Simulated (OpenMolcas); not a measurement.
## Yb³⁺: multiconfigurational calculation

System: Yb³⁺, among 6 point charges of −1 e at 3.09 Å, trigonal antiprism (D3d), axial distortion 0.89, whose field is part of the energies.
Method: state-averaged SS-CASPT2, IPEA shift 0.25, imaginary shift 0.1 hartree, closed shells 5s 5p correlated, active space 13 electrons in the shell 4f, basis ANO-RCC-VDZP, DKH2 scalar Hamiltonian, spin-orbit coupling by RASSI with atomic mean-field integrals (OpenMolcas).

**Results in brief**

| quantity | value |
| --- | --- |
| outcome | converged |
| energy of the lowest spin-free term | −14048.89473 hartree |
| energy of the lowest spin-orbit level | −14048.91529 hartree |
| CASPT2 correlation energy | −0.7811 hartree |
| largest spread among components of a term | 2.8 cm⁻¹ |
| lowest reference weight | 0.903 |
| hardware | 1 CPU thread, shared host |
| wall time | 1.8 s |

**Remarks**

To bear in mind: point charges have no covalency.

**Input file**
```
&GATEWAY
Coord
1

Yb 0.0 0.0 0.0
Basis=ANO-RCC-VDZP
Group=XYZ
NoMove
AngMom=0.0 0.0 0.0
AMFI
XField
3 Angstrom 0
0.000000 2.321929 2.038810 -1.000000
2.010850 -1.160965 2.038810 -1.000000
2.010850 1.160965 -2.038810 -1.000000
&SEWARD
&RASSCF
FileOrb=start.orb
Symmetry=2
Spin=2
nActEl=13 0 0
Inactive=15 12
Ras2=0 7
CIRoot=7 7 1
SDav=7
CIMx=300
Iter=120 100
PrWF=0.3
OrbListing=Nothing
MaxOrb=0
>>> COPY $Project.JobIph JOB001
&RASSI
NrOfJobIphs=1 7
1 2 3 4 5 6 7
IphNames
JOB001
EJob
SpinOrbit
DIPRint=1.0
SOCoupling=1000.0
Subsets=2
Property=9
'ANGMOM' 1 'ANGMOM' 2 'ANGMOM' 3 'MLTPL  1' 1 'MLTPL  1' 2 'MLTPL  1' 3
'AMFI' 1 'AMFI' 2 'AMFI' 3
SOProperty=3
'ANGMOM' 1 'ANGMOM' 2 'ANGMOM' 3
>>> COPY JOB001 $Project.JobIph
&CASPT2
Multistate=7 1 2 3 4 5 6 7
NoMult
Frozen=14 9
IPEA=0.25
Imaginary=0.1
MaxIter=60
WThr=0.0 0.3 0.05
PrWF=0.5
NoMix
```

The file start.orb holds starting orbitals from an earlier step. A driver script formed the levels outside the program, from RASSI's spin-orbit matrix and the CASPT2 energies (for multi-state variants, the effective Hamiltonian), averaged over the components of each term or state. The log and the time are those of the CASPT2 step.

Run as:
```bash
OMP_NUM_THREADS=1 MOLCAS_MEM=2252 MOLCAS_PROJECT=a pymolcas a.inp > a.log  # once for each step of the input, in one work folder
```

**Log (extracts)**
```
--- CASPT2 ---
Orbital specifications:
      -----------------------

      Symmetry species                           1   2
                                                ag  au
      Frozen orbitals                           14   9
      Inactive orbitals                          1   3
      Active orbitals                            0   7
      Secondary orbitals                        21  13
      Deleted orbitals                           0   0
      Number of basis functions                 36  32
Type of calculation                        SS-CASPT2
      Fock operator                              state-specific
      IPEA shift                                 0.25
      Real shift                                 0.00
      Imaginary shift                            0.10
      The input orbitals will be transformed to quasi-canonical
Reference energy:      -14048.1135919068
      E2 (Non-variational):      -0.7809244299
      Shift correction:          -0.0001781290
      E2 (Variational):          -0.7811025589
      Total energy:          -14048.8946944657
      Residual norm:              0.0000008585
      Reference weight:           0.90315
      Contributions to the CASPT2 correlation energy
      Active & Virtual Only:         -0.4691690339
      One Inactive Excited:          -0.1909139765
      Two Inactive Excited:          -0.1208414195
Reference energy:      -14048.1135010871
      E2 (Non-variational):      -0.7810463636
      Shift correction:          -0.0001783796
      E2 (Variational):          -0.7812247432
      Total energy:          -14048.8947258303
      Residual norm:              0.0000007681
      Reference weight:           0.90310
      Contributions to the CASPT2 correlation energy
      Active & Virtual Only:         -0.4692133632
      One Inactive Excited:          -0.1909894847
      Two Inactive Excited:          -0.1208435156
::    CASPT2 Root  1     Total energy: -14048.89469447
::    CASPT2 Root  2     Total energy: -14048.89472583
::    CASPT2 Root  3     Total energy: -14048.89473851
::    CASPT2 Root  4     Total energy: -14048.89409175
::    CASPT2 Root  5     Total energy: -14048.89409148
::    CASPT2 Root  6     Total energy: -14048.89313975
::    CASPT2 Root  7     Total energy: -14048.89317608
```

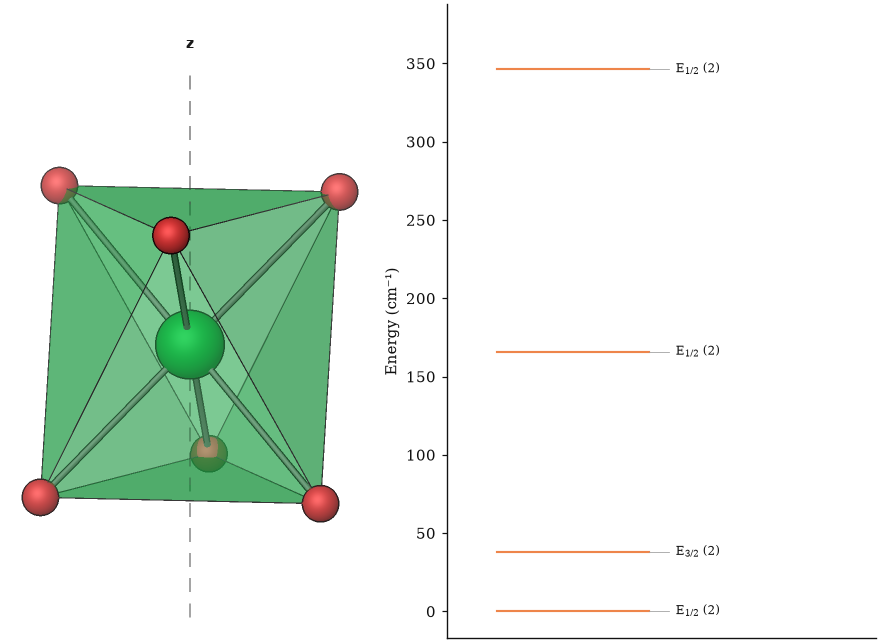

Fig. 1: Yb³⁺ (4f¹³) among 6 point charges of −1 e at 3.09 Å, arranged as: trigonal antiprism (D3d), axial distortion 0.89, with its levels. Labels give the representation in O, Td, D4 or D3 as the site allows (double group for half-integer spin) where it could be assigned and, in brackets, the degeneracy; spin-free states, where drawn, share the zero of the spin-orbit levels. The ground level is E₁/₂, a Kramers doublet, 100 % from states of spin multiplicity 2, effective J = 3.50, with |mJ| = 1/2 the largest share (97 %). Its principal g values are 1.02, 4.51 and 4.51, easy-plane. The next level lies at 38 cm⁻¹ (E₃/₂). The lowest J multiplet spreads over 346 cm⁻¹.
